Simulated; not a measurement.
# The self-interstitial B_i (4-fold void) in BP (F-43m) at charge +3, part 2 of 3

Aim: the structure, spin and electronic states of B_i (4-fold void) in BP (F-43m) with charge +3. The model is a cell of 54 host atoms with 1 B put in.

Plane-wave PAW DFT, r2SCAN and HSE06; relaxation and single points of a defect supercell at fixed charge in a uniform background.

So far: The structure; Geometry, r2SCAN.

In doubt: a hybrid run on one k-point (step 3), which bears on gaps, levels and energies.

**3. Relaxing the atoms, HSE06**

Level of this step: plane-wave PAW DFT, HSE06; relaxation of all atoms of a supercell at fixed charge in a uniform background; PAW set soft_1.

A change of functional changes the forces, most of all where a carrier localises, so the structure is relaxed again under HSE06.

The sampling is now one point at (¼, ¼, ¼).

qp3.hrelax/input.yaml

```yaml
crystal:
  checkpoint: "../qp3.relax.run"
  host: checkpoint
total_charge: 3
basis:
  ecutwfc: 420
  xc_grid: 2
hamiltonian:
  xc: hse06
  pseudopotentials: { kind: paw, paw: { folder: soft_1 } }
kpoints:
  mp_grid: { grid: [1, 1, 1], shift: [0.25, 0.25, 0.25] }
scf:
  occupations: { method: fixed }
  max_iter: 100
output:
  forces: true
  charged_corrections:
    epsilon: 9.31
    static_epsilon: 9.42
    defect_position: [0.75, 0.083333, 0.75]
relax:
  f_tol: 0.03
  max_steps: 40
  escape_saddle: false
checkpoint:
  write: "../qp3.hrelax.run"
  compress: false
  write_wavefunctions: true
  write_every: 100000
```

Started as:

```
$ dft run input.yaml --threads 8 --pin off --max-ram 18841MiB --backend cpu --events-out ev --progress --plain --runs-dir out
```

Numbers of over 12 decimals in the logs are rounded to 6 here.

The log of the run:

```text
[...]
Warning: kpoints.mp_grid.shift: disabling space-group detection — at a shift other than 0 and half a step a hybrid functional's run that is held to the crystal's symmetry can end above its lowest state, and by default nothing tells of it, so the full k-mesh [...]
crystal.checkpoint: the structure is that of <dir>, a `relax` run, at its step 8: its result, under r2scan at a charge of 3 e; 55 atoms read, 0 with a starting moment; this deck's functional is hse06; no density is read with it (checkpoint.read); [...]
exact exchange: scf.exx.singularity resolves to wigner_seitz, which cuts the screened interaction at the faces of the exchange supercell's Wigner-Seitz cell, so that each pair interacts once, at the shortest of its separations (the periodic images that this [...]
[...]
davidson cushion auto → on  (no smearing: the cushion is to keep the highest requested band from converging to the state above it; pin scf.eigensolver.cushion to override)
Crystal: 55 atoms, lattice volume = 630.129 Å³
Basis set: ecut = 420 eV, 12339 PW (Γ), exchange–correlation on 144×144×144 points (8 copies of the dense FFT grid, shifted against one another)
Bands: 163, of which v1, the nominal top of the filled ones, is band 108 counted from 1 (107 counted from 0)
Symmetry: 1 space group operations
k-points: 1
[...]
SCF iter   1: F=—  HF=-24827.966395 eV  |F-HF|=—  |Δ(HF+E_count)|=         —  Δρ=9.62e-2  dr2=6.76e1  ethr=1.00e-1  ⟨swp⟩=8.0  Hψ=655  notcnv=0
[...]
SCF iter  22: F=-24806.996746 eV  HF=-24806.996746 eV  |F-HF|=1.83e-8  |Δ(HF+E_count)|=   1.65e-9  Δρ=1.38e-6  dr2=2.38e-8  ethr=8.37e-11  ⟨swp⟩=4.0  Hψ=446  notcnv=0
SCF 1 converged in 22 iterations: F = -24806.996746 eV  dr2 = 2.38e-8
[...]
Exchange kernel: α = 0.2500, screened, ω = 0.2079 Å⁻¹, Wigner–Seitz truncation, v(0) = 835.3300 eV·Å³, q-mesh 1×1×1, nearest image of the exchange supercell L = 9.62 Å, pair-density grid 36×36×36, without the augmentation charges, whose exchange is taken in [...]
Frozen-core exchange: fock
[...]
SCF iter  12: F=-24825.378879 eV  HF=-24825.378931 eV  |F-HF|=5.22e-5  |Δ(HF+E_count)|=   1.17e-4  Δρ=5.72e-5  dr2=9.01e-5  ethr=3.97e-7  ⟨swp⟩=4.0  Hψ=422  notcnv=0
SCF 2 stopped early in 12 iterations: F = -24825.378879 eV  dr2 = 9.01e-5
  Residual-converged pass: ⟨swp⟩=5.0  Hψ=523  notcnv=0  max |occ|·‖R‖ = 6.3e-6 eV (tolerance 6.7e-6 eV)  dr2=9.16e-5  dr2_onsite=2.92e-7  max |Δocc| = 0.0e0
hybrid outer 1: dexx = +4.172e-1 eV, tail = 1.94e-4 eV
SCF iter   1: F=—  HF=-24825.378107 eV  |F-HF|=—  |Δ(HF+E_count)|=         —  Δρ=4.26e-5  dr2=3.55e-5  ethr=4.48e-7  ⟨swp⟩=2.0  Hψ=359  notcnv=0
[...]
SCF iter   7: F=-24825.378125 eV  HF=-24825.378125 eV  |F-HF|=3.47e-8  |Δ(HF+E_count)|=   5.24e-8  Δρ=1.27e-6  dr2=4.74e-8  ethr=5.66e-11  ⟨swp⟩=5.0  Hψ=493  notcnv=0
SCF 3 converged in 7 iterations: F = -24825.378125 eV  dr2 = 4.74e-8
[...]
hybrid outer 2: dexx = +7.794e-5 eV, tail = 1.02e-7 eV, Δε = 3.17e-3 eV (about 1.21e-4 eV left of the loop's levels), ΔF = 1.60e-2 eV/Å (tail 9.30e-4)
WARN: the filled states extend beyond the cell (their overlap across the Brillouin zone is 0.397, against 0 in a metal and nearly 1 for localised states). With one k-point a hybrid's gap, moments and forces can then be wrong. [...]
relax step   1: F+E_penalty+E_count = -24825.37812477 eV  Δ(F+E_penalty+E_count) = +0.000e0 eV  max|allowed force component| = 3.403e-1 eV/Å  Δτ_max = 0.0000 Å  (41 SCF iters, accepted)
[...]
relax step   2: F+E_penalty+E_count = -24825.44033420 eV  Δ(F+E_penalty+E_count) = -6.221e-2 eV  max|allowed force component| = 2.685e-1 eV/Å  Δτ_max = 0.0212 Å  (13 SCF iters, dr2 threshold 7.24e-6 eV, accepted)
relax step   3: F+E_penalty+E_count = -24825.48999512 eV  Δ(F+E_penalty+E_count) = -4.966e-2 eV  max|allowed force component| = 3.112e-1 eV/Å  Δτ_max = 0.0550 Å  (15 SCF iters, dr2 threshold 4.50e-6 eV, accepted)
relax step   4: F+E_penalty+E_count = -24825.51073900 eV  Δ(F+E_penalty+E_count) = -2.074e-2 eV  max|allowed force component| = 2.203e-1 eV/Å  Δτ_max = 0.0227 Å  (10 SCF iters, dr2 threshold 6.03e-5 eV, accepted)
relax step   5: F+E_penalty+E_count = -24825.53633315 eV  Δ(F+E_penalty+E_count) = -2.559e-2 eV  max|allowed force component| = 1.470e-1 eV/Å  Δτ_max = 0.0442 Å  (14 SCF iters, dr2 threshold 2.43e-5 eV, accepted)
relax step   6: F+E_penalty+E_count = -24825.54111932 eV  Δ(F+E_penalty+E_count) = -4.786e-3 eV  max|allowed force component| = 1.149e-1 eV/Å  Δτ_max = 0.0158 Å  (10 SCF iters, dr2 threshold 9.62e-6 eV, accepted)
relax step   7: F+E_penalty+E_count = -24825.54827012 eV  Δ(F+E_penalty+E_count) = -7.151e-3 eV  max|allowed force component| = 1.196e-1 eV/Å  Δτ_max = 0.0401 Å  (13 SCF iters, dr2 threshold 5.88e-6 eV, accepted)
relax step   8: F+E_penalty+E_count = -24825.57038388 eV  Δ(F+E_penalty+E_count) = -2.211e-2 eV  max|allowed force component| = 5.195e-1 eV/Å  Δτ_max = 0.1969 Å  (15 SCF iters, dr2 threshold 8.75e-6 eV, accepted)
relax step   9: F+E_penalty+E_count = -24825.60170981 eV  Δ(F+E_penalty+E_count) = -3.133e-2 eV  max|allowed force component| = 6.170e-1 eV/Å  Δτ_max = 0.0685 Å  (11 SCF iters, dr2 threshold 1.00e-4 eV, accepted)
relax step  10: F+E_penalty+E_count = -24825.69142635 eV  Δ(F+E_penalty+E_count) = -8.972e-2 eV  max|allowed force component| = 4.251e-1 eV/Å  Δτ_max = 0.1934 Å  (13 SCF iters, dr2 threshold 1.00e-4 eV, accepted)
relax step  11: F+E_penalty+E_count = -24825.72991115 eV  Δ(F+E_penalty+E_count) = -3.848e-2 eV  max|allowed force component| = 5.598e-1 eV/Å  Δτ_max = 0.1037 Å  (11 SCF iters, dr2 threshold 8.58e-5 eV, accepted)
relax step  12: F+E_penalty+E_count = -24825.81912939 eV  Δ(F+E_penalty+E_count) = -8.922e-2 eV  max|allowed force component| = 3.904e-1 eV/Å  Δτ_max = 0.1784 Å  (12 SCF iters, dr2 threshold 1.00e-4 eV, accepted)
relax step  13: F+E_penalty+E_count = -24825.87643273 eV  Δ(F+E_penalty+E_count) = -5.730e-2 eV  max|allowed force component| = 1.892e-1 eV/Å  Δτ_max = 0.0587 Å  (14 SCF iters, dr2 threshold 7.41e-5 eV, accepted)
relax step  14: F+E_penalty+E_count = -24825.81934106 eV  Δ(F+E_penalty+E_count) = +5.709e-2 eV  max|allowed force component| = 5.688e-1 eV/Å  Δτ_max = 0.1176 Å  (14 SCF iters, dr2 threshold 8.40e-6 eV, rejected (line search))
relax step  15: F+E_penalty+E_count = -24825.89171671 eV  Δ(F+E_penalty+E_count) = -1.528e-2 eV  max|allowed force component| = 5.791e-2 eV/Å  Δτ_max = 0.0279 Å  (14 SCF iters, accepted)
[...]
relax step  16: F+E_penalty+E_count = -24825.89257472 eV  Δ(F+E_penalty+E_count) = -8.580e-4 eV  max|allowed force component| = 2.486e-2 eV/Å  Δτ_max = 0.0054 Å  (13 SCF iters, accepted)
hybrid SCF converged: 2 outer / 13 inner (+0 warm-up), last move |dexx| = 8.49e-9 eV, tail = 4.00e-8 eV
Stability not checked: this state was not tested for a lower state beside it, because the functional holds exact exchange (a hybrid, or Hartree-Fock), whose exchange loop this test does not read (fock_operator; see scf.lower_state_search)
Free energy (F): -24825.892575 eV
[...]
Internal energy: -24825.892575 eV  (E = F + TS)
E sigma→0 (E₀):  -24825.892575 eV
Fermi energy:    8.594321 eV
[...]
--- Forces (eV/Å), atoms counted from 1 ---
  atom   1  B      0.00089796    -0.00266214     0.00242141
  atom   2  P      0.00238519     0.00328642    -0.00238829
  [... 2 atoms left out ...]
  atom   5  B     -0.01375015     0.02299811     0.01625510
  [... 16 atoms left out ...]
  atom  22  P      0.00015208    -0.01013875     0.00270165
  [... 1 atom left out ...]
  atom  24  P      0.01097490     0.01417220    -0.01314770
  [... 11 atoms left out ...]
  atom  36  P      0.00331137     0.00101848    -0.00438603
  atom  37  B      0.02486397     0.01325129    -0.02205741
  [... 2 atoms left out ...]
  atom  40  P      0.00038270    -0.00311315     0.01098813
  atom  41  B      0.00186871    -0.00188888     0.00413598
  [... 5 atoms left out ...]
  atom  47  B     -0.01751293    -0.00855244     0.00532294
  [... 4 atoms left out ...]
  atom  52  P     -0.00221417     0.00266183     0.00886753
  [... 2 atoms left out ...]
  atom  55  B     -0.00914682    -0.00229856    -0.01754263
  max |Σ_I F_I| component: 1.81e-4 eV/Å
--- Charged-cell corrections in eV (Makov–Payne, q = +3.000 e, ε = 9.420) ---
[...]
E_corr1          = +2.317447  (monopole, q²α_M/2εL)
[...]
--- Band table (eV) ---
[...]
guard bands above this table: 15 of the run's 163 bands. The solve was not asked for them (output.publish_guard_bands: true or output.eigenvalues: true publishes all)
--- Relaxed structure (16 steps of the walk, 15 accepted, 0 SCFs on fresh bases) ---
  F+E_penalty+E_count = -24825.89257472 eV   max|allowed force component| = 2.486e-2 eV/Å
  atoms:
    - { symbol: B, position: [0.002541, 0.004813, 0.003720] }
    - { symbol: P, position: [0.247304, 0.250611, 0.252483] }
    [... 2 atoms left out ...]
    - { symbol: B, position: [0.020151, -0.009250, 0.660076] }
    [... 16 atoms left out ...]
    - { symbol: P, position: [0.575484, 0.254432, 0.583119] }
    [... 1 atom left out ...]
    - { symbol: P, position: [0.575155, 0.264701, 0.912478] }
    [... 11 atoms left out ...]
    - { symbol: P, position: [0.574880, 0.914649, 0.914765] }
    - { symbol: B, position: [0.676615, 0.014613, -0.037110] }
    [... 2 atoms left out ...]
    - { symbol: P, position: [0.904852, 0.257772, 0.591661] }
    - { symbol: B, position: [0.656384, 0.004012, 0.666819] }
    [... 5 atoms left out ...]
    - { symbol: B, position: [0.653916, 0.344911, 0.664764] }
    [... 4 atoms left out ...]
    - { symbol: P, position: [0.910173, 0.910374, 0.586307] }
    [... 2 atoms left out ...]
    - { symbol: B, position: [0.823277, 0.037100, 0.763046] }
```

Run time: 7.3 min. Hardware: 8 threads of Arm Neoverse V2, shared host; peak memory 1.5 GiB; 56 min of CPU time.

Step by step:

```tsv
step	energy less that of the first step (eV)	largest force component (eV/Å)
1	0.0000	0.3403
2	-0.0622	0.2685
3	-0.1119	0.3112
4	-0.1326	0.2203
5	-0.1582	0.1470
6	-0.1630	0.1149
7	-0.1701	0.1196
8	-0.1923	0.5195
9	-0.2236	0.6170
10	-0.3133	0.4251
11	-0.3518	0.5598
12	-0.4410	0.3904
13	-0.4983	0.1892
14	-0.4412	0.5688
15	-0.5136	0.0579
16	-0.5145	0.0249
```

Relaxation step 14 was tried and not accepted.

The atoms that moved most (Å):

```tsv
atom	dx	dy	dz	length
B55	-0.238	0.589	0.171	0.658
B37	-0.121	-0.160	0.136	0.242
B5	-0.130	0.108	0.097	0.195
P54	0.002	0.162	0.005	0.162
P40	0.101	-0.020	-0.096	0.141
B47	0.076	-0.113	0.001	0.136
B41	0.012	-0.091	-0.059	0.109
P52	0.041	-0.027	-0.085	0.098
```

The largest force component ends at 0.0249 eV/Å, within the tolerance of 0.03 eV/Å. The energy fell by 0.51 eV.

Neighbours of B55 at the end:

```tsv
atom	distance (Å)
B5	1.578
B37	1.707
P54	1.939
P52	2.171
P40	2.172
B41	2.415
B47	2.497
P36	2.615
P24	2.656
```

Among the atoms that came to bonding distance: B5–B55 1.58 Å (from 1.93); B37–B55 1.71 Å (from 1.92).

**4. Levels and charges at this geometry**

The relaxed structure is kept and the sampling changed to a 2×2×2 shifted mesh. This run also reports how far each state near the gap is spread.

The sampling is now a 2×2×2 shifted mesh.

qp3.hyb/input.yaml

```yaml
crystal:
  checkpoint: "../qp3.hrelax.run"
  host: checkpoint
total_charge: 3
basis:
  ecutwfc: 420
  xc_grid: 2
hamiltonian:
  xc: hse06
  pseudopotentials: { kind: paw, paw: { folder: soft_1 } }
kpoints:
  mp_grid: { grid: [2, 2, 2], shift: [0.5, 0.5, 0.5] }
scf:
  occupations: { method: fixed }
  max_iter: 100
output:
  forces: true
  charged_corrections:
    epsilon: 9.31
    static_epsilon: 9.42
    defect_position: [0.75, 0.083333, 0.75]
  eigenvalues: true
  eigenstates: { localisation: true }
  populations: true
checkpoint:
  read: "../qp3.hrelax.run"
  write: "../qp3.hyb.run"
  compress: false
  write_wavefunctions: false
  write_every: 100000
```

The log of the run:

```text
[...]
Crystal: 55 atoms, lattice volume = 630.129 Å³
Basis set: ecut = 420 eV, 12339 PW (Γ), exchange–correlation on 144×144×144 points (8 copies of the dense FFT grid, shifted against one another)
Bands: 163, of which v1, the nominal top of the filled ones, is band 108 counted from 1 (107 counted from 0)
Symmetry: 1 space group operations
[...]
k-points: 4 of 8 (time reversal used)
[...]
Stability of the state it starts from, as read at its close in the unpolarized treatment: not read, because the functional holds exact exchange (a hybrid, or Hartree-Fock), whose exchange loop this test does not read (fock_operator)
[...]
SCF iter   8: F=-24814.874463 eV  HF=-24814.874462 eV  |F-HF|=3.10e-7  |Δ(HF+E_count)|=   8.80e-7  Δρ=1.86e-5  dr2=1.95e-6  ethr=9.30e-9  ⟨swp⟩=4.0  Hψ=1686  notcnv=0
SCF 1 stopped early in 8 iterations: F = -24814.874463 eV  dr2 = 1.95e-6
[...]
Frozen-core exchange: fock
[...]
[... 2 atoms left out ...]
  atom  55  B      0.05297870    -0.39646878    -0.09715969
  max |Σ_I F_I| component: 1.78e-4 eV/Å
--- Charged-cell corrections in eV (Makov–Payne, q = +3.000 e, ε = 9.310 of the electrons, 9.420 with the ions) ---
[...]
E_corr1          = +2.344829  (monopole, q²α_M/2εL)
  F Makov-Payne    = n/a  (the rows are of the electrons' constant alone; dft place-levels tells what screens the charge)
[...]
--- Band table (eV) ---
[...]
[... further k-points left out ...]
--- Löwdin populations: 55 sites ---
  site symbol       q [e]
     0      B      3.6130
     1      P      4.2594
  [... 2 atoms left out ...]
     4      B      3.3247
  [... 16 atoms left out ...]
    21      P      4.2575
  [... 1 atom left out ...]
    23      P      4.2039
  [... 11 atoms left out ...]
    35      P      4.2002
    36      B      3.5505
  [... 2 atoms left out ...]
    39      P      4.1919
    40      B      3.5757
  [... 5 atoms left out ...]
    46      B      3.5837
  [... 4 atoms left out ...]
    51      P      4.1711
  [... 2 atoms left out ...]
    54      B      2.9803
  spilling = 0.008159 (of n_electrons = 216.000000)
[key lines of the parts left out:]
Free energy (F): -24832.970746 eV
Fermi energy:    8.647016 eV
```

The job ended after 3.1 min (8 threads; peak memory 8.8 GiB; 23 min of CPU time).

Reading the cycles: dr2 is the Hartree energy of the density residual (eV), the measure of convergence; HF is the Harris–Foulkes estimate of the energy, which meets the free energy F at convergence.

Under HSE06 at a 2×2×2 shifted mesh the largest force component on this structure is 0.71 eV/Å, so it isn't at rest in these settings.

States next to the filling edge at the first k-point, on the run's own zero (eigenstates.tsv). The participation number counts the atoms that a state is spread over, of 55; bands count from 0.

```tsv
spin	band	energy (eV)	occupation	participation	largest share on	share
both	102	7.434	2.00	46.1	P30	0.03
both	103	7.700	2.00	50.9	B33	0.03
both	104	7.738	2.00	50.6	B49	0.03
both	105	7.982	2.00	49.0	B33	0.03
both	106	8.547	2.00	45.2	B55	0.05
both	107	8.647	2.00	49.6	B27	0.03
both	108	9.600	0.00	20.3	B55	0.13
both	109	10.544	0.00	19.0	B55	0.15
both	110	10.817	0.00	21.3	P54	0.11
both	111	11.200	0.00	35.7	B5	0.08
both	112	11.457	0.00	44.8	P40	0.05
```

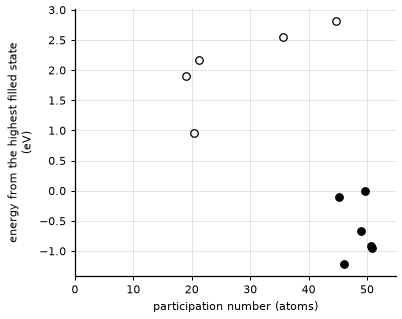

States next to the filling edge at the first k-point: energy against spread. Filled marks are occupied, open marks empty.

Under HSE06 at the first k-point of a 2×2×2 shifted mesh, the highest filled state is spread over 50 of 55 atoms, and the lowest empty one, 0.95 eV above it, is spread over 20 of 55 atoms.

Valence electrons by atom (Löwdin), nearest atoms first, with the excess over far atoms of the same element, which can also hold differences between inequivalent host sites (the log counts sites from 0):

```tsv
atom	distance from the centre (Å)	electrons	excess
B55	0.66	2.980	-0.626
B37	1.67	3.550	-0.056
B41	2.01	3.576	-0.031
B47	2.06	3.584	-0.023
B5	2.12	3.325	-0.281
P40	2.24	4.192	-0.060
P52	2.29	4.171	-0.081
P22	2.32	4.258	0.005
```

[end of part 2 of 3]

[Logs are printed without paths, hosts, clocks, repeated set-up lines and the standing remarks that a program may print on its own settings, such as how far it seeks lower states.]

[Hosts, paths, dates, database ids (printed as entryN), source tags and the programs' standing remarks are cut or masked in the printed files.]

[A defect's name tells the site on which it was built; relaxed atoms can leave that site.]

[For some hosts the program warned that the k-mesh of the response run may be too coarse for force constants and the static dielectric constant; such warnings are not shown here.]
